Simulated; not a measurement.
# CaS (Oldhamite): band edges against volume

Wanted: the band edges of CaS (Oldhamite) over a range of volumes.

Program: an electronic-structure code. Level of theory: DFT PBE, scalar-relativistic, plane waves, PAW. Results are calculated unless marked as measured.

The database entry behind the starting cell differs from later determinations by our own check (0.1 to 0.3 % short, probably kX units), so it need not match the best structure at ambient conditions.

## Step 1: The starting structure

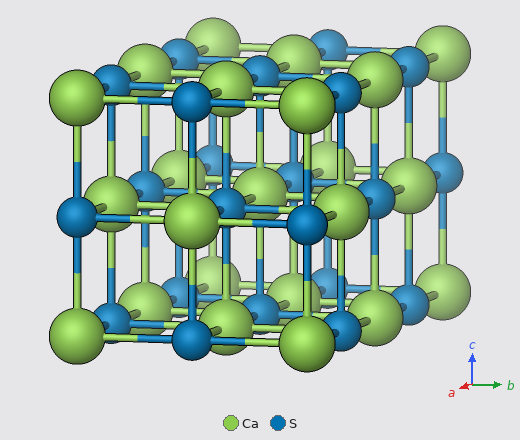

The starting structure, seen slightly off an axis (calcium green, sulfur blue). 2×1×1 cells are drawn. This picture shows the conventional cell, with its axes. Some periodic images of atoms are drawn too.

## Step 2: Run at the given cell

The cell keeps its given size, so that the results do not carry the functional's error in volume. Symmetry or small forces leave the ions in place.

Contents of input.yaml:

```yaml
crystal:
  lattice:
    - [0.0, 2.843, 2.843]
    - [2.843, 0.0, 2.843]
    - [2.843, 2.843, 0.0]
  atoms:
    - { symbol: Ca, position: [0.0, 0.0, 0.0] }
    - { symbol: S, position: [0.5, 0.5, 0.5] }
kpoints:
  mp_grid: { grid: [8, 8, 8] }
hamiltonian:
  xc: pbe
scf:
  occupations: { method: gaussian, width: 0.02 }
output:
  forces: true
  stress: true
  eigenvalues: true
  populations: true
```

Launch:

```bash
$ dft run input.yaml --threads 4 --pin off --max-ram 8192MiB --backend cpu --events-out ev --progress --plain --runs-dir out
```

Numbers of over 12 decimals in the logs are rounded to 6 here.

What it wrote:

```text
Engine: dft, aarch64-unknown-linux-gnu
Pseudopotentials: kind: paw
Pseudopotential: Ca, paw, valence charge 10, recommended cutoff 420 eV (normal), Ca.paw
Pseudopotential: S, paw, valence charge 6, recommended cutoff 420 eV (normal), S.paw
Functional definition: PBE
  parameter kappa = 0.804
  parameter beta = 0.066725
  exchange = pbe_x(kappa = kappa, mu = beta*pi^2/3)
  correlation = pbe_c(beta = beta)
Crystal: 2 atoms, lattice volume = 45.958 Å³
Basis set: ecut = 420 eV, 893 PW (Γ), exchange–correlation on 54×54×54 points (8 copies of the dense FFT grid, shifted against one another)
Bands: 12, of which v1, the nominal top of the filled ones, is band 8 counted from 1 (7 counted from 0)
Symmetry: 48 space group operations
Space group: Fm-3m (ITA 225), of the structure as read, at distance tolerance 3.6e-5 Å
k-points: 29 of 512
Non-local potential: Ca, projectors of the file, l = 0: 3, l = 1: 2, l = 2: 2
Non-local potential: S, projectors of the file, l = 0: 2, l = 1: 2, l = 2: 2
PAW form: soft (Blöchl's): semilocal exchange-correlation on the pseudo side does not see the compensation charge
PAW one-centre angular grid: Ca, 110 points (default); XC on 64 Gauss nodes
PAW one-centre angular grid: S, 110 points (default); XC on 64 Gauss nodes
Initial density: superposition of atomic densities (neutral atoms: chi_scale 0, normalization atom), corrected by the library's trained network
Initial wavefunctions: pseudopotential atomic-orbital guess
Functional: x = pbe(κ = 0.804, μ = 0.219515), c = pbe(β = 0.066725)
SCF iter   1: F=—  HF=-2723.260657 eV  |F-HF|=—  |Δ(HF+E_count)|=         —  Δρ=3.79e-4  dr2=4.14e-5  ethr=1.77e-3  ⟨swp⟩=7.5  Hψ=2491  notcnv=0
preconditioner: auto → none  [insulator: Δε(μ)=2.346 eV  Ē_g=16.327 eV  σ=0.020 eV  W_gap=1.00  n_scr=14 (ndim 8)  ℏωp=20.5 eV  f_vac=0.000  D(μ)=0.00/eV (n_scr^D=0)  ε∞_Penn≈2.6]
SCF iter   2: F=—  HF=-2723.260533 eV  |F-HF|=—  |Δ(HF+E_count)|=   1.25e-4  Δρ=3.47e-4  dr2=9.35e-5  ethr=2.59e-7  ⟨swp⟩=3.0  Hψ=935  notcnv=0
SCF iter   3: F=—  HF=-2723.260519 eV  |F-HF|=—  |Δ(HF+E_count)|=   1.35e-5  Δρ=1.18e-4  dr2=5.72e-6  ethr=2.59e-7  ⟨swp⟩=2.2  Hψ=489  notcnv=0
SCF iter   4: F=—  HF=-2723.260534 eV  |F-HF|=—  |Δ(HF+E_count)|=   1.52e-5  Δρ=4.03e-5  dr2=6.28e-7  ethr=3.58e-8  ⟨swp⟩=2.0  Hψ=548  notcnv=0
SCF iter   5: F=—  HF=-2723.260535 eV  |F-HF|=—  |Δ(HF+E_count)|=   1.27e-6  Δρ=1.78e-5  dr2=2.24e-7  ethr=3.92e-9  ⟨swp⟩=3.0  Hψ=581  notcnv=0
SCF iter   6: F=-2723.260535 eV  HF=-2723.260535 eV  |F-HF|=3.25e-8  |Δ(HF+E_count)|=   1.61e-8  Δρ=7.24e-6  dr2=4.02e-8  ethr=6.25e-10  ⟨swp⟩=4.0  Hψ=1046  notcnv=0
SCF 1 converged in 6 iterations: F = -2723.260535 eV  dr2 = 4.02e-8
  greatest PAW one-centre occupation: 0.995 electrons in one spin orbital (limit 2), on the Ca atom at site 0 (counted from 0), in its partial waves of l = 0
SCF converged after 6 iterations
Free energy (F): -2723.260535 eV
Harris-Foulkes:  -2723.260535 eV  (|F-HF|=3.25e-8)
Internal energy: -2723.260535 eV  (E = F + TS)
E sigma→0 (E₀):  -2723.260535 eV
Fermi energy:    7.193750 eV
--- Per-component energies (eV) ---
  E_band       = -133.792616
  E_kinetic    = 386.704500
  E_local      = -821.691368  (includes V_loc(G=0)·N_el)
  E_nonlocal   = 91.688929
  E_hartree    = 269.947870
  E_xc         = -236.099649
  E_vxc        = -260.926441  (∫ρ·V_xc dr)
  E_paw        = -1458.676721  (= ΣΔE_a)
  E_vpaw       = -69.465984  (= ΣTr[D̂ρ^β])
  E_aug_tail   = -0.000004  (compensation charges beyond the density's cutoff)
  E_ewald      = -955.134092
  E_smearing   = -0.000000  (= −TS)
  E_closure    = -0.000000  (closes the sum)
  Σ components = -2723.260535   (vs F -2723.260535, Δ=0.00e0)
--- Forces (eV/Å), atoms counted from 1 ---
  atom   1  Ca    -0.00000000     0.00000000     0.00000000
  atom   2  S      0.00000000    -0.00000000    -0.00000000
  max |Σ_I F_I| component: 4.60e-30 eV/Å
--- Stress (GPa, compression-positive) ---
        0.795372       0.000000      -0.000000
        0.000000       0.795372       0.000000
       -0.000000       0.000000       0.795372
  P = ⅓ Tr σ = 0.7954 GPa (7.954 kbar)
--- Band table (eV; the first three rows and the last of 29) ---
  k-point 0: bands = [... 4 lower, -5.3174, 6.0179, 6.0179, 6.0179, 10.1815, 10.1815, 10.1815, 10.2021]
  k-point 1: bands = [... 4 lower, -5.2090, 5.3567, 5.7919, 5.7919, 10.1804, 10.4106, 10.4106, 10.9703]
  k-point 2: bands = [... 4 lower, -4.9338, 4.1895, 5.3470, 5.3470, 10.3071, 10.9919, 10.9919, 12.2031]
  k-point 28: bands = [... 4 lower, -4.5724, 4.2302, 4.2302, 4.4634, 10.8474, 10.8474, 12.0245, 12.4591]
--- Löwdin populations: 2 sites ---
  site symbol       q [e]
     0     Ca      8.4336
     1      S      7.2913
  spilling = 0.017191 (of n_electrons = 16.000000)
```

It took 0.4 s on 4 threads of Arm Neoverse V2, shared host; peak memory 0.29 GiB.

Reading the cycles: dr2 is the Hartree energy of the density residual (eV), the measure of convergence; HF is the Harris–Foulkes estimate of the energy, which meets the free energy F at convergence.

Numbers from this step:

| Quantity | Value |
| --- | --- |
| free energy | -2723.2605 eV |
| pressure | 0.7954 GPa |
| energy per atom | -1361.6303 eV |
| volume per atom | 22.98 Å³ |
| VBM k | 0, 0, 0 |
| CBM k | 0, -0.5, -0.5 |
| gap on the ground-state mesh | 2.352 eV |
| direct gap on the ground-state mesh | 3.161 eV |

At this level the gap is 2.35 eV on the k-mesh of the self-consistent run, which can miss the band edges.

## Step 3: Another volume, V/V0 1.06

The next volume of the series.

The cell differs from the one that the last finished run ended in (a 4.021 → 4.099 Å, b 4.021 → 4.099 Å, c 4.021 → 4.099 Å).

input.yaml, the sections that differ from step 2:

```yaml
crystal:
  lattice:
    - [0.0, 2.8987592541, 2.8987592541]
    - [2.8987592541, 0.0, 2.8987592541]
    - [2.8987592541, 2.8987592541, 0.0]
  atoms:
    - { symbol: Ca, position: [0.0, 0.0, 0.0] }
    - { symbol: S, position: [0.5, 0.5, 0.5] }
output:
  forces: true
  stress: true
  eigenvalues: true
# kpoints, hamiltonian, scf: as in step 2
```

What it wrote:

```text
[...]
Crystal: 2 atoms, lattice volume = 48.715 Å³
Basis set: ecut = 420 eV, 941 PW (Γ), exchange–correlation on 60×60×60 points (8 copies of the dense FFT grid, shifted against one another)
Bands: 12, of which v1, the nominal top of the filled ones, is band 8 counted from 1 (7 counted from 0)
Symmetry: 48 space group operations
[...]
k-points: 29 of 512
[...]
SCF iter   1: F=—  HF=-2723.246158 eV  |F-HF|=—  |Δ(HF+E_count)|=         —  Δρ=4.13e-4  dr2=7.35e-5  ethr=1.77e-3  ⟨swp⟩=7.4  Hψ=2501  notcnv=0
[...]
SCF iter   6: F=-2723.246042 eV  HF=-2723.246042 eV  |F-HF|=4.25e-8  |Δ(HF+E_count)|=   1.07e-7  Δρ=8.62e-6  dr2=5.76e-8  ethr=6.25e-10  ⟨swp⟩=2.9  Hψ=1190  notcnv=0
SCF 1 converged in 6 iterations: F = -2723.246042 eV  dr2 = 5.76e-8
[...]
SCF converged after 6 iterations
Free energy (F): -2723.246042 eV
[...]
Internal energy: -2723.246042 eV  (E = F + TS)
E sigma→0 (E₀):  -2723.246042 eV
Fermi energy:    6.667726 eV
[...]
--- Stress (GPa, compression-positive) ---
       -2.322169       0.000000      -0.000000
       -0.000000      -2.322169       0.000000
       -0.000000       0.000000      -2.322169
  P = ⅓ Tr σ = -2.3222 GPa (-23.222 kbar)
--- Band table (eV; the first three rows and the last of 29) ---
  k-point 0: bands = [... 4 lower, -5.7186, 5.4319, 5.4319, 5.4319, 9.2605, 9.5937, 9.5937, 9.5937]
  k-point 1: bands = [... 4 lower, -5.6251, 4.8049, 5.2315, 5.2315, 9.5209, 9.8049, 9.8049, 10.0714]
  k-point 2: bands = [... 4 lower, -5.3882, 3.7091, 4.8309, 4.8309, 9.6571, 10.3405, 10.3405, 11.3582]
  k-point 28: bands = [... 4 lower, -5.0596, 3.7514, 3.7514, 3.9910, 10.1907, 10.1907, 11.2537, 11.6192]
```

It took 0.35 s on 4 threads; peak memory 0.29 GiB.

This step gave:

```yaml
free_energy: -2723.2460 eV
pressure: -2.322 GPa
energy_per_atom: -1361.6230 eV
volume_per_atom: 24.36 Å³
gap_on_the_ground_state_mesh: 2.472 eV
direct_gap_on_the_ground_state_mesh: 3.240 eV
```

For the gap on the ground-state mesh, step 2 gave 2.35 eV; this run, with V/V0 1.06, gives 2.47 eV.

## Step 4: Bands over the whole zone, band mesh 14×14×14, V/V0 1.06

Transport needs the bands over the whole zone. They are solved at fixed density on 14×14×14 points, with empty bands.

input.yaml, the sections that differ from step 3:

```yaml
kpoints:
  mp_grid: { grid: [8, 8, 8] }
  band_path:
    path:
      - [[0.0, 0.0, 0.0], [0.5, 0.0, 0.5], [0.625, 0.25, 0.625]]
      - [[0.375, 0.375, 0.75], [0.0, 0.0, 0.0], [0.5, 0.5, 0.5], [0.5, 0.25, 0.75], [0.5, 0.0, 0.5]]
    npoints: 8
scf:
  occupations: { method: gaussian, width: 0.01 }
  n_extra_bands: 8
output:
  eigenvalues: true
  boltztrap: { nscf_kmesh: [14, 14, 14] }
checkpoint:
  read: start.run
  write: ck
  compress: false
  write_wavefunctions: false
  write_every: 100000
# crystal, hamiltonian: as in step 3
```

What it wrote:

```text
Warning: checkpoint.read: basis.xc_grid differs: saved 2, current 1 (points along each axis for each point of the dense box; where the key is left out runs that use forces, runs that use the stress, dielectric runs by a finite field, finite-displacement phonons, runs of phonons.displacement_patterns under a GGA or a meta-GGA, phonons by method: dfpt, dielectric runs by the response, runs on support functions, runs on [...]
[...]
Crystal: 2 atoms, lattice volume = 48.715 Å³
Basis set: ecut = 420 eV, 941 PW (Γ)
Bands: 16, of which v1, the nominal top of the filled ones, is band 8 counted from 1 (7 counted from 0)
Symmetry: 48 space group operations
[...]
k-points: 29 of 512
[...]
iter 1 solved again at ethr=1.22e-6 eV; its pass at ethr=3.10e-3 eV (dr2=1.95e-4 eV) is discarded
SCF iter   1: F=—  HF=-2723.246050 eV  |F-HF|=—  |Δ(HF+E_count)|=         —  Δρ=1.25e-5  dr2=1.11e-7  ethr=1.22e-6  ⟨swp⟩=3.0  Hψ=4223  notcnv=0
eigensolver tolerance schedule: the retry pair's looser diagonalisation over-reported the residual by 1747.57 of it (diagonalisation noise at 2.19 of the residual, at the tolerance the schedule requests for it); recorded, not acted on — ethr = c·dr2/N_el stays at c = 1.0e-1
[...]
SCF iter   2: F=—  HF=-2723.246049 eV  |F-HF|=—  |Δ(HF+E_count)|=   6.64e-7  Δρ=6.84e-6  dr2=3.80e-8  ethr=6.25e-10  ⟨swp⟩=1.0  Hψ=1303  notcnv=0
SCF iter   3: F=-2723.246049 eV  HF=-2723.246049 eV  |F-HF|=5.41e-11  |Δ(HF+E_count)|=   1.00e-8  Δρ=2.18e-6  dr2=2.66e-9  ethr=2.37e-10  ⟨swp⟩=1.0  Hψ=1122  notcnv=0
SCF 1 converged in 3 iterations: F = -2723.246049 eV  dr2 = 2.66e-9
[...]
NSCF: frozen V_eff on 50 k-points
[...]
SCF converged after 3 iterations
Free energy (F): -2723.246049 eV
[...]
Internal energy: -2723.246049 eV  (E = F + TS)
E sigma→0 (E₀):  -2723.246049 eV
Fermi energy:    6.667777 eV
[...]
--- Band table (eV; the first three rows and the last of 29) ---
  k-point 0: bands = [... 4 lower, -5.7184, 5.4320, 5.4320, 5.4320, 9.2605, 9.5936, 9.5936, 9.5936, ... 4 higher]
  k-point 1: bands = [... 4 lower, -5.6249, 4.8051, 5.2317, 5.2317, 9.5208, 9.8048, 9.8048, 10.0714, ... 4 higher]
  k-point 2: bands = [... 4 lower, -5.3880, 3.7092, 4.8311, 4.8311, 9.6571, 10.3404, 10.3404, 11.3582, ... 4 higher]
  k-point 28: bands = [... 4 lower, -5.0594, 3.7515, 3.7515, 3.9911, 10.1906, 10.1906, 11.2536, 11.6191, ... 4 higher]
```

The job ended after 0.93 s (4 threads; peak memory 0.28 GiB).

This step gave:

* gap on the ground-state mesh: 2.471 eV
* direct gap on the ground-state mesh: 3.239 eV

The electronic bands at the labelled points (eV, zero at the Fermi level of the run; v1 is the highest filled band, c1 the lowest empty one):

| point | v3 | v2 | v1 | c1 | c2 | c3 | c4 |
| --- | --- | --- | --- | --- | --- | --- | --- |
| Γ | -1.24 | -1.24 | -1.24 | 2.59 | 2.93 | 2.93 | 2.93 |
| X | -3.40 | -2.00 | -2.00 | 1.24 | 4.25 | 4.52 | 5.27 |
| U | -3.16 | -2.99 | -2.18 | 2.46 | 4.88 | 4.96 | 5.01 |
| jump to K | -3.16 | -2.99 | -2.18 | 2.46 | 4.88 | 4.96 | 5.01 |
| Γ | -1.24 | -1.24 | -1.24 | 2.59 | 2.93 | 2.93 | 2.93 |
| L | -4.14 | -2.28 | -2.28 | 3.87 | 4.64 | 4.78 | 4.78 |
| W | -2.92 | -2.92 | -2.68 | 3.52 | 3.52 | 4.59 | 4.95 |
| X | -3.40 | -2.00 | -2.00 | 1.24 | 4.25 | 4.52 | 5.27 |

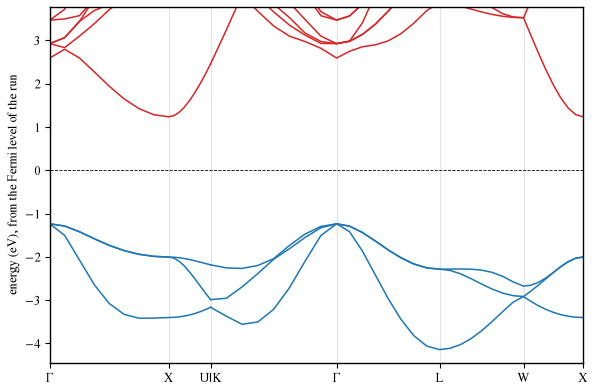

Electronic bands along the path; lines of filled and empty bands in two colours.

On this path the gap is indirect, 2.47 eV, with the valence top at Γ and the conduction bottom at X. The least direct gap is 3.24 eV.

## Step 5: Curvature at the band edges, V/V0 1.06

Central differences along 13 directions give the curvature at each extremum. Two step lengths are used, which the caption names.

input.yaml, the sections that differ from step 4:

```yaml
kpoints:
  mp_grid: { grid: [8, 8, 8] }
output:
  eigenvalues: true
  eigenstates:
    kpoints:
      - [0.0, -0.5, -0.5]
      - [0.0, -0.496309185, -0.496309185]
      - [0.003690815, -0.5, -0.496309185]
      - [0.003690815, -0.496309185, -0.5]
      - [0.0026098, -0.4973902, -0.494780399]
      - [-0.0026098, -0.4973902, -0.5]
      - [0.0026098, -0.494780399, -0.4973902]
      - [-0.0026098, -0.5, -0.4973902]
      [... 98 more points cut here ...]
# crystal, hamiltonian, scf, checkpoint: as in step 4
```

What it wrote:

```text
[...]
Crystal: 2 atoms, lattice volume = 48.715 Å³
Basis set: ecut = 420 eV, 941 PW (Γ)
Bands: 16, of which v1, the nominal top of the filled ones, is band 8 counted from 1 (7 counted from 0)
Symmetry: 48 space group operations
[...]
k-points: 29 of 512
[...]
SCF iter   3: F=-2723.246049 eV  HF=-2723.246049 eV  |F-HF|=5.41e-11  |Δ(HF+E_count)|=   1.00e-8  Δρ=2.18e-6  dr2=2.66e-9  ethr=2.37e-10  ⟨swp⟩=1.0  Hψ=1122  notcnv=0
SCF 1 converged in 3 iterations: F = -2723.246049 eV  dr2 = 2.66e-9
[...]
SCF converged after 3 iterations
Free energy (F): -2723.246049 eV
[...]
Internal energy: -2723.246049 eV  (E = F + TS)
E sigma→0 (E₀):  -2723.246049 eV
Fermi energy:    6.667777 eV
[...]
--- Band table (eV; the first three rows and the last of 29) ---
  k-point 0: bands = [... 4 lower, -5.7184, 5.4320, 5.4320, 5.4320, 9.2605, 9.5936, 9.5936, 9.5936, ... 4 higher]
  k-point 1: bands = [... 4 lower, -5.6249, 4.8051, 5.2317, 5.2317, 9.5208, 9.8048, 9.8048, 10.0714, ... 4 higher]
  k-point 2: bands = [... 4 lower, -5.3880, 3.7092, 4.8311, 4.8311, 9.6571, 10.3404, 10.3404, 11.3582, ... 4 higher]
  k-point 28: bands = [... 4 lower, -5.0594, 3.7515, 3.7515, 3.9911, 10.1906, 10.1906, 11.2536, 11.6191, ... 4 higher]
```

Elapsed: 0.84 s, on 4 threads; peak memory 0.29 GiB; 2.9 s of CPU time.

This step gave:

```yaml
gap: 2.471 eV
least_direct_gap_at_the_extrema: 3.240 eV
```

Principal masses from central differences at 0.008 and 0.03 1/Å; none where several bands meet, where no mass tensor could be fitted or where the gap at the point is too small for a parabola. Band extrema:

| band | point | k1 | k2 | k3 | valleys in the zone | degeneracy | E - E_VBM (eV) | direct gap there (eV) | m1 (m_e) | m2 (m_e) | m3 (m_e) | DOS mass of one valley (m_e) | conductivity mass (m_e) | non-parabolicity (1/eV) |
| --- | --- | --- | --- | --- | --- | --- | --- | --- | --- | --- | --- | --- | --- | --- |
| conduction | X | 0 | -0.5 | -0.5 | 3 | 1 | 2.471 | 3.24 | 0.329 | 0.329 | 1.45 | 0.54 | 0.443 | - |
| valence | Γ | 0 | 0 | 0 | 1 | 3 | 0 | 3.829 | - | - | - | - | - | - |

Cartesian directions of the cell. Directional masses, by row:

| band | point | branch from the edge | offset from the edge (eV) | m along 100 (m_e) | m along 010 (m_e) | m along 001 (m_e) | m along 110 (m_e) | m along 101 (m_e) | m along 011 (m_e) | m along 111 (m_e) |
| --- | --- | --- | --- | --- | --- | --- | --- | --- | --- | --- |
| conduction | X | 1 | 0 | 1.45 | 0.329 | 0.329 | 0.537 | 0.537 | 0.329 | 0.443 |
| valence | Γ | 1 | 0 | 1.28 | 1.28 | 1.28 | 1.28 | 1.28 | 1.28 | 0.931 |
| valence | Γ | 2 | 0 | 1.28 | 1.28 | 1.28 | 0.819 | 0.819 | 0.819 | 0.931 |
| valence | Γ | 3 | 0 | 0.234 | 0.234 | 0.234 | 0.261 | 0.261 | 0.261 | 0.272 |

The band alignment (eV, zero at the valence-band maximum):

|  | energy (eV) |
| --- | --- |
| conduction X | 2.47 |
| valence Γ | 0.00 |
| valence Γ | 0.00 |
| valence Γ | 0.00 |

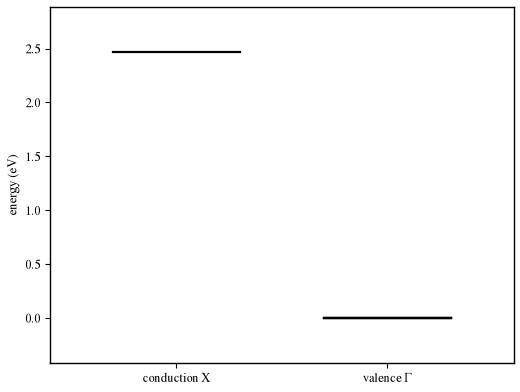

Band alignment.

At V/V0 = 1.06 the gap is 2.47 eV, from Γ to X.

## Step 6: Another volume, V/V0 1.03

The next volume of the series.

The cell differs from the one that the last finished run ended in (a 4.099 → 4.060 Å, b 4.099 → 4.060 Å, c 4.099 → 4.060 Å).

Contents of input.yaml:

```yaml
crystal:
  lattice:
    - [0.0, 2.8711503456, 2.8711503456]
    - [2.8711503456, 0.0, 2.8711503456]
    - [2.8711503456, 2.8711503456, 0.0]
  atoms:
    - { symbol: Ca, position: [0.0, 0.0, 0.0] }
    - { symbol: S, position: [0.5, 0.5, 0.5] }
kpoints:
  mp_grid: { grid: [8, 8, 8] }
hamiltonian:
  xc: pbe
scf:
  occupations: { method: gaussian, width: 0.02 }
output:
  forces: true
  stress: true
  eigenvalues: true
```

What it wrote:

```text
[...]
Crystal: 2 atoms, lattice volume = 47.337 Å³
Basis set: ecut = 420 eV, 941 PW (Γ), exchange–correlation on 60×60×60 points (8 copies of the dense FFT grid, shifted against one another)
Bands: 12, of which v1, the nominal top of the filled ones, is band 8 counted from 1 (7 counted from 0)
Symmetry: 48 space group operations
[...]
k-points: 29 of 512
[...]
P = ⅓ Tr σ = -0.8813 GPa (-8.813 kbar)
--- Band table (eV; the first three rows and the last of 29) ---
  k-point 0: bands = [... 4 lower, -5.5239, 5.7158, 5.7158, 5.7158, 9.7167, 9.8810, 9.8810, 9.8810]
  k-point 1: bands = [... 4 lower, -5.4233, 5.0723, 5.5032, 5.5032, 9.8489, 10.1009, 10.1009, 10.5009]
  k-point 2: bands = [... 4 lower, -5.1682, 3.9418, 5.0814, 5.0814, 9.9749, 10.6588, 10.6588, 11.8089]
  k-point 28: bands = [... 4 lower, -4.8234, 3.9829, 3.9829, 4.2200, 10.5111, 10.5111, 11.6294, 12.0284]
[key lines of the parts left out:]
SCF converged after 6 iterations
Free energy (F): -2723.259984 eV
Fermi energy:    6.923543 eV
```

Wall time 0.36 s (4 threads); peak memory 0.29 GiB.

The run ends at a pressure of -0.88 GPa.

[end of part 1 of 3]

[Launcher and loader lines and one remark on files are left out of these logs.]

[Logs are printed without paths, hosts, clocks, repeated set-up lines and the standing remarks that a program may print on its own settings, such as how far it seeks lower states.]

[Hosts, paths, dates, database ids (printed as entryN), source tags and the programs' standing remarks are cut or masked in the printed files.]
